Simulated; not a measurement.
**LiSi32: single-point calculation (part 1 of 2)**

- system: LiSi32 (defect cell, 33 atoms in the cell)
- method: DFT PBE, scalar-relativistic, plane waves, PAW, spin-polarised

The structure derives from a Materials Project entry. Figures and captions count atoms from 1; the log counts them from 0 in places.

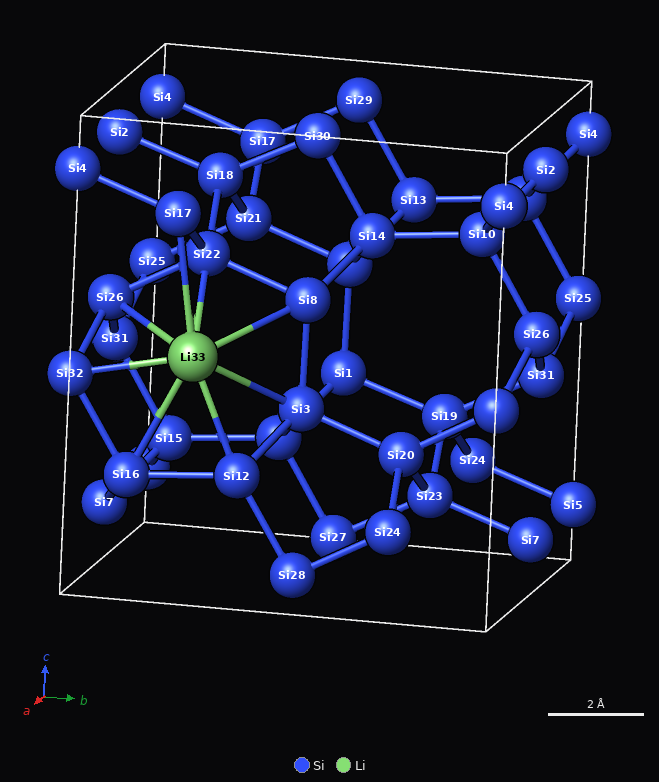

Fig. 1: The structure (ball-and-stick view of the cell of the calculation, seen slightly off an axis; atoms are numbered from 1 in the order of the input). An atom can appear more than once, as a periodic image.

Results in brief:

```csv
quantity,value
outcome,converged
electrons treated,131
free energy,−20547.8280 eV
Fermi energy,6.565 eV
gap on the k-point mesh,none (metallic)
net moment of the cell,0.00 μB
integrated absolute moment,0.00 μB
largest force (length of the vector),0.048 eV/Å
hardware,"4 threads of Intel Xeon (Granite Rapids), 32 GiB of memory available, shared host"
wall time,1.7 min (CPU time 6.6 min)
peak memory,1.9 GiB
```

The program warns: some starting moments were not kept. The k-point mesh is coarse for a cell of this size, so the results may not be converged.

The input:
```yaml
crystal:
  lattice:
    - [-1.0e-06, -7.691861, 0.0]
    - [6.1674, 1.922965, 6.288814]
    - [-7.661131, 1.922965, 6.288814]
  atoms:
    - { symbol: Si, position: [0.2174568868, 0.4914854851, 0.3830924003] }
    - { symbol: Si, position: [0.4665230993, 0.9908571386, 0.8849931826] }
    - { symbol: Si, position: [0.7157986341, 0.4919060901, 0.3833476943] }
    - { symbol: Si, position: [0.9678028992, 0.9922751297, 0.8839928695] }
    - { symbol: Si, position: [0.0329946722, 0.0071490366, 0.1212026891] }
    - { symbol: Si, position: [0.2822284728, 0.507354062, 0.6216245769] }
    - { symbol: Si, position: [0.5302583143, 0.0055266428, 0.1223348738] }
    - { symbol: Si, position: [0.7813267229, 0.5083645056, 0.6221300995] }
    - { symbol: Si, position: [0.1624112744, 0.8849723761, 0.771009413] }
    - { symbol: Si, position: [0.6628676912, 0.8867129693, 0.7708862882] }
    - { symbol: Si, position: [0.4120446866, 0.384142526, 0.2693397493] }
    - { symbol: Si, position: [0.9109449013, 0.3857101199, 0.2646118351] }
    - { symbol: Si, position: [0.0861590816, 0.6135973827, 0.7349451736] }
    - { symbol: Si, position: [0.5864018733, 0.6153584892, 0.735324187] }
    - { symbol: Si, position: [0.3366453852, 0.1137979042, 0.235881619] }
    - { symbol: Si, position: [0.8359029059, 0.1124851655, 0.234435416] }
    - { symbol: Si, position: [0.0135438746, 0.2403436394, 0.8165193635], spin: 0.2 }
    - { symbol: Si, position: [0.5145059461, 0.2399430379, 0.8212631952] }
    - { symbol: Si, position: [0.2622551648, 0.7409311118, 0.318914298] }
    - { symbol: Si, position: [0.7621786746, 0.7386232691, 0.3141965314] }
    - { symbol: Si, position: [0.2405474605, 0.2586680591, 0.691153853], spin: 0.2 }
    - { symbol: Si, position: [0.7342932869, 0.2597919456, 0.6917599257], spin: 0.2 }
    - { symbol: Si, position: [0.483250566, 0.757123828, 0.1880763599] }
    - { symbol: Si, position: [0.9866879132, 0.7589528978, 0.1869388745] }
    - { symbol: Si, position: [0.1465364426, 0.0192794986, 0.5698720076] }
    - { symbol: Si, position: [0.6458075283, 0.02046083, 0.5699805383] }
    - { symbol: Si, position: [0.3952932074, 0.5187513996, 0.0686038129] }
    - { symbol: Si, position: [0.8957594471, 0.5222989518, 0.0650764706] }
    - { symbol: Si, position: [0.1035835341, 0.4786969729, 0.9352914943] }
    - { symbol: Si, position: [0.6021155213, 0.4806798717, 0.9359348736] }
    - { symbol: Si, position: [0.3535551209, 0.9803797371, 0.4373287169] }
    - { symbol: Si, position: [0.8518240127, 0.9738927619, 0.4372086333] }
    - { symbol: Li, position: [0.9448618499, 0.2762971984, 0.5093286886], spin: 0.2 }
magnetization:
  spin_polarized: true
basis:
  ecutwfc: 420
  fft_grid_basis: typed
kpoints:
  mp_grid: { grid: [2, 2, 1] }
hamiltonian:
  xc: pbe
  pseudopotentials: { kind: paw }
scf:
  occupations: { method: gaussian, width: 0.05 }
output:
  forces: true
  stress: false
  eigenvalues: true
  bader: true
  write_density: true
  volumetric_format: npy
  populations: true
```

Command:
```bash
dft run input.yaml --threads 4 --pin off --max-ram 10240MiB --backend cpu --events-out ev --progress --plain --runs-dir out
```

What the program printed:
```
Engine: dft, x86_64-unknown-linux-gnu
Pseudopotentials: kind: paw
Pseudopotential: Si, paw, valence charge 4, recommended cutoff 420 eV (normal), Si.paw
Pseudopotential: Li, paw, valence charge 3, recommended cutoff 420 eV (normal), Li.paw
Functional definition: PBE
  parameter kappa = 0.804
  parameter beta = 0.06672455060314922
  exchange = pbe_x(kappa = kappa, mu = beta*pi^2/3)
  correlation = pbe_c(beta = beta)
Crystal: 33 atoms, lattice volume = 668.923 Å³
Basis set: ecut = 420 eV, 13067 PW (Γ), exchange–correlation on 108×128×144 points (8 copies of the dense FFT grid, shifted against one another)
Bands: 99, of which v1, the nominal top of the filled ones, is band 66 counted from 1 (65 counted from 0)
Symmetry: 1 space group operations
Space group: P1 (ITA 1), of the structure as read, at distance tolerance 8.7e-5 Å
Magnetic group: BNS 1.1 (UNI 1), of the structure as read, at distance tolerance 8.7e-5 Å
k-points: 4
Non-local potential: Si, projectors of the file, l = 0: 2, l = 1: 2, l = 2: 2
Non-local potential: Li, projectors of the file, l = 0: 3, l = 1: 2, l = 2: 1
PAW form: soft (Blöchl's): semilocal exchange-correlation on the pseudo side does not see the compensation charge
PAW one-centre angular grid: Si, 110 points (default); XC on 64 Gauss nodes
PAW one-centre angular grid: Li, 110 points (default); XC on 64 Gauss nodes
Initial density: superposition of atomic densities (chi_scale 0.1, normalization cell, long waves kept (reshape's long-wave potential 0.08 eV rms))
Starting moments: Σ|m| = 0.8 μB on 4 of 33 sites
Initial wavefunctions: pseudopotential atomic-orbital guess
Functional: x = pbe(κ = 0.804, μ = 0.2195149727645171), c = pbe(β = 0.06672455060314922)
SCF iter   1: F=—  HF=-20551.511807 eV  |F-HF|=—  |Δ(HF+E_count)|=         —  Δρ=2.29e-2 (↑2.22e-2 ↓2.29e-2)  dr2=1.66e1  dr2_m=8.40e-2  M=0.119 μB ∫|m|=0.206 μB  β_m=0.30  ethr=3.10e-3  ⟨swp⟩=6.5  Hψ=3900  notcnv=0  defer=48
preconditioner: auto → Kerker (q_TF=auto, 2.079 Å⁻¹)  [metal: Δε(μ)=0.033 eV  Ē_g=7.958 eV  σ=0.050 eV  W_gap=0.35  n_scr=106 (ndim 8)  ℏωp=16.3 eV  f_vac=0.000  D(μ)=6.90/eV (n_scr^D=26)]
spin=Collinear: Kerker preconditioning applied to the charge; magnetization (m = ρ↑ − ρ↓) channel mixes plain (no charge-response kernel on spin).
SCF iter   2: F=—  HF=-20550.140153 eV  |F-HF|=—  |Δ(HF+E_count)|=    1.37e0  Δρ=1.75e-2 (↑1.71e-2 ↓1.75e-2)  dr2=1.04e1  dr2_m=4.17e-2  M=0.172 μB ∫|m|=0.224 μB  β_m=0.30  ethr=3.10e-3  ⟨swp⟩=1.0  Hψ=912  notcnv=0  defer=63
SCF iter   3: F=—  HF=-20547.735222 eV  |F-HF|=—  |Δ(HF+E_count)|=    2.40e0  Δρ=3.77e-3 (↑3.77e-3 ↓3.68e-3)  dr2=4.05e-1  dr2_m=2.13e-2  M=0.135 μB ∫|m|=0.179 μB  β_m=0.30  ethr=3.10e-3  ⟨swp⟩=3.0  Hψ=1128  notcnv=0  defer=63
SCF iter   4: F=—  HF=-20547.750150 eV  |F-HF|=—  |Δ(HF+E_count)|=   1.49e-2  Δρ=2.74e-3 (↑2.74e-3 ↓2.71e-3)  dr2=2.71e-1  dr2_m=1.08e-2  M=0.131 μB ∫|m|=0.167 μB  β_m=0.30  ethr=3.09e-4  ⟨swp⟩=2.2  Hψ=846  notcnv=0  defer=216
SCF iter   5: F=—  HF=-20547.825639 eV  |F-HF|=—  |Δ(HF+E_count)|=   7.55e-2  Δρ=1.22e-3 (↑1.07e-3 ↓1.22e-3)  dr2=2.36e-2  dr2_m=5.43e-3  M=0.140 μB ∫|m|=0.168 μB  β_m=0.30  ethr=2.07e-4  ⟨swp⟩=2.4  Hψ=978  notcnv=0  defer=216
SCF iter   6: F=—  HF=-20547.822594 eV  |F-HF|=—  |Δ(HF+E_count)|=   3.04e-3  Δρ=8.99e-4 (↑8.16e-4 ↓8.99e-4)  dr2=1.23e-2  dr2_m=2.77e-3  M=0.133 μB ∫|m|=0.158 μB  β_m=0.30  ethr=1.80e-5  ⟨swp⟩=1.6  Hψ=755  notcnv=0  defer=216
SCF iter   7: F=—  HF=-20547.826368 eV  |F-HF|=—  |Δ(HF+E_count)|=   3.77e-3  Δρ=5.15e-4 (↑5.15e-4 ↓5.06e-4)  dr2=1.08e-3  dr2_m=1.43e-3  M=0.124 μB ∫|m|=0.147 μB  β_m=0.30  ethr=9.39e-6  ⟨swp⟩=2.0  Hψ=1082  notcnv=0  defer=216
Mixer restart at iter 7: flushing history
spin-set hold released at iteration 7 (site moments contracting): the magnetisation degrees of freedom join the quasi-Newton model from the next iteration; the mixer history was flushed
SCF iter   8: F=—  HF=-20547.826922 eV  |F-HF|=—  |Δ(HF+E_count)|=   5.55e-4  Δρ=3.72e-4 (↑3.72e-4 ↓3.67e-4)  dr2=7.24e-4  dr2_m=7.37e-4  M=0.119 μB ∫|m|=0.140 μB  β_m=0.65  ethr=8.27e-7  ⟨swp⟩=2.0  Hψ=650  notcnv=0  defer=216
SCF iter   9: F=—  HF=-20547.827859 eV  |F-HF|=—  |Δ(HF+E_count)|=   9.36e-4  Δρ=4.57e-5 (↑4.08e-5 ↓4.57e-5)  dr2=1.05e-4  dr2_m=5.15e-6  M=0.100 μB ∫|m|=0.116 μB  β_m=0.82  ethr=5.53e-7  ⟨swp⟩=2.0  Hψ=1102  notcnv=0  defer=216
SCF iter  10: F=—  HF=-20547.827946 eV  |F-HF|=—  |Δ(HF+E_count)|=   8.70e-5  Δρ=2.17e-5 (↑1.92e-5 ↓2.17e-5)  dr2=1.98e-5  dr2_m=1.64e-6  M=0.085 μB ∫|m|=0.099 μB  β_m=0.91  ethr=7.99e-8  ⟨swp⟩=2.0  Hψ=1093  notcnv=0  defer=216
SCF iter  11: F=—  HF=-20547.827947 eV  |F-HF|=—  |Δ(HF+E_count)|=   1.04e-6  Δρ=1.42e-5 (↑1.38e-5 ↓1.42e-5)  dr2=1.52e-6  dr2_m=1.11e-6  M=0.070 μB ∫|m|=0.082 μB  β_m=0.96  ethr=1.51e-8  ⟨swp⟩=2.0  Hψ=1310  notcnv=0  defer=216
SCF iter  12: F=—  HF=-20547.827959 eV  |F-HF|=—  |Δ(HF+E_count)|=   1.27e-5  Δρ=1.10e-5 (↑1.10e-5 ↓1.07e-5)  dr2=1.41e-7  dr2_m=7.08e-7  M=0.058 μB ∫|m|=0.067 μB  β_m=0.98  ethr=1.16e-9  ⟨swp⟩=4.0  Hψ=1643  notcnv=0  defer=216
SCF iter  13: F=—  HF=-20547.827969 eV  |F-HF|=—  |Δ(HF+E_count)|=   9.78e-6  Δρ=8.39e-6 (↑8.39e-6 ↓8.09e-6)  dr2=4.28e-8  dr2_m=4.13e-7  M=0.045 μB ∫|m|=0.052 μB  β_m=0.99  ethr=7.63e-11  ⟨swp⟩=16.0  Hψ=6079  notcnv=0
SCF iter  14: F=—  HF=-20547.827980 eV  |F-HF|=—  |Δ(HF+E_count)|=   1.06e-5  Δρ=4.43e-6 (↑4.21e-6 ↓4.43e-6)  dr2=6.00e-8  dr2_m=1.11e-7  M=0.024 μB ∫|m|=0.027 μB  β_m=0.99  ethr=3.27e-11  ⟨swp⟩=8.0  Hψ=3872  notcnv=0
SCF iter  15: F=—  HF=-20547.827984 eV  |F-HF|=—  |Δ(HF+E_count)|=   3.91e-6  Δρ=1.20e-6 (↑9.49e-7 ↓1.20e-6)  dr2=3.77e-8  dr2_m=5.54e-9  M=0.005 μB ∫|m|=0.006 μB  β_m=1.00  ethr=3.27e-11  ⟨swp⟩=7.5  Hψ=3844  notcnv=0
SCF iter  16: F=-20547.827984 eV  HF=-20547.827984 eV  |F-HF|=8.99e-10  |Δ(HF+E_count)|=   1.82e-7  Δρ=2.24e-7 (↑2.24e-7 ↓2.16e-7)  dr2=4.31e-9  dr2_m=8.00e-11  M=0.000 μB ∫|m|=0.000 μB  ethr=2.88e-11  ⟨swp⟩=4.5  Hψ=2398  notcnv=0
SCF 1 converged in 16 iterations: F = -20547.827984 eV  dr2 = 4.31e-9
  greatest PAW one-centre occupation: 1.000 electrons in one spin orbital (limit 2), on the Li atom at site 32 (counted from 0), in its partial waves of l = 0
```

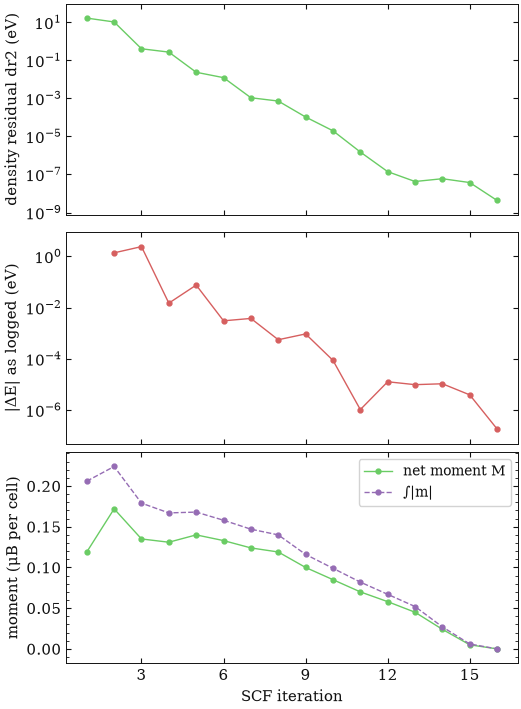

Fig. 2: Convergence of the self-consistent field: density residual dr2, size of the energy change and magnetic moment against the SCF iteration. The residual falls almost steadily, with no more than small rises. The net moment goes from 0.1 to 0.0 μB per cell, and ∫|m| falls to zero.

```
WARN: the starting moments were not kept: the SCF closed with an absolute magnetisation of 4.1e-4 μB, where they sum to 0.8 μB in size (4 sites). That is at most 0.1 of that sum. Measured as dr2_m measures the in/out step, that magnetisation stands 2.2e-9 eV from none, at or under the dr2_threshold of 1.0e-7 eV: it is no larger than a step whose dr2_m would equal this threshold. The system may hold no moment; this SCF shows only that its start led to no more than that. To try another start: raise the starting moments (crystal.atoms[].spin, magnetization.per_species, magnetization.initial_magnetization, or on a non-collinear deck that types none of these the spinor_matrix: blocks that start its atoms; where the total moment is fixed, keep their sum and leave initial_magnetization as it is; typed ones take the place of any that the run laid by itself, positive ones on a crystal's lanthanoids without a Hubbard term where scf.initial_density.shell_occupations: [] is typed) or, if the notice of its spin-set hold's release reads "site moments contracting" or "site moments show no strong build", lengthen the hold (scf.mixing.spin_hold: { on: { confirm: 4 } }). Each may lead to a state that holds a moment. A second SCF, from the converged charge density, with the starting moments and any scf.initial_density.shell_occupations laid on it anew, would have followed, and was not run: the deck does not ask for one (magnetization.retry_lost_moments is false, the default). To let it run, set magnetization.retry_lost_moments: true and run the deck again, where that key's refused combinations let it; where memory then withholds it, that run's warning says so.
SCF converged after 16 iterations
Magnetization: 0.0004 μB (65.5002 up, 65.4998 down)
Absolute magnetization: 0.0004 μB (∫|ρ↑−ρ↓|, with the PAW one-centre terms)
Spin contamination: 0.0000 ħ² per cell (⟨S²⟩ above its minimum at these occupations)
Per-site moments (μB) at R_I (Å): [(1.4759796575127327e-6, 0.9655463088272813), (5.803437438326234e-7, 0.9636415226334838), (1.5932609168121773e-6, 0.963464873763199), (1.5338227993166584e-6, 0.9655972024002173), (1.3131625084231424e-6, 0.9634518106306255), (2.458944275305074e-6, 0.9709161731926593), (1.8130975244534768e-6, 0.9641879377593993), (2.6892606328805316e-6, 0.9706534510528283), (3.338954558434263e-6, 0.9790184223049568), (2.872084339046145e-6, 0.9799149852437966), (1.669565919051333e-6, 0.9793496000718135), (2.4020997029376378e-6, 0.9895243530291559), (2.9695971729563928e-6, 0.9791107742123741), (5.045812819664497e-6, 0.9802227974951241), (1.6812053749274677e-6, 0.979142173184862), (2.2024690339140213e-6, 0.9814878600805182), (4.94526056651951e-6, 0.9548090674142256), (1.0655259154712093e-5, 0.950675574842868), (3.0655412489821612e-6, 0.9572174575739919), (3.6726327594624962e-6, 0.9528144332133659), (6.421164248772782e-6, 0.950675574842868), (6.567031635062892e-6, 0.9526192969692798), (3.2650299252687696e-6, 0.9561085461562207), (3.2630675034535524e-6, 0.9550173775435676), (3.908947416956458e-6, 0.962552378064683), (3.677116322564857e-6, 0.9622653929701941), (1.7882490908303054e-6, 0.9561085461562207), (1.9317830973771455e-6, 0.9550173775435676), (3.844924898427586e-6, 0.9548090674142256), (2.4840358264991044e-6, 0.9552951104395706), (1.3225333263122746e-6, 0.9576338504535548), (1.769678131801722e-6, 0.9528144332133659), (5.329994582801332e-6, 1.0988156894448253)]
Free energy (F): -20547.827984 eV
Harris-Foulkes:  -20547.827984 eV  (|F-HF|=8.99e-10)
Internal energy: -20547.815089 eV  (E = F + TS)
```
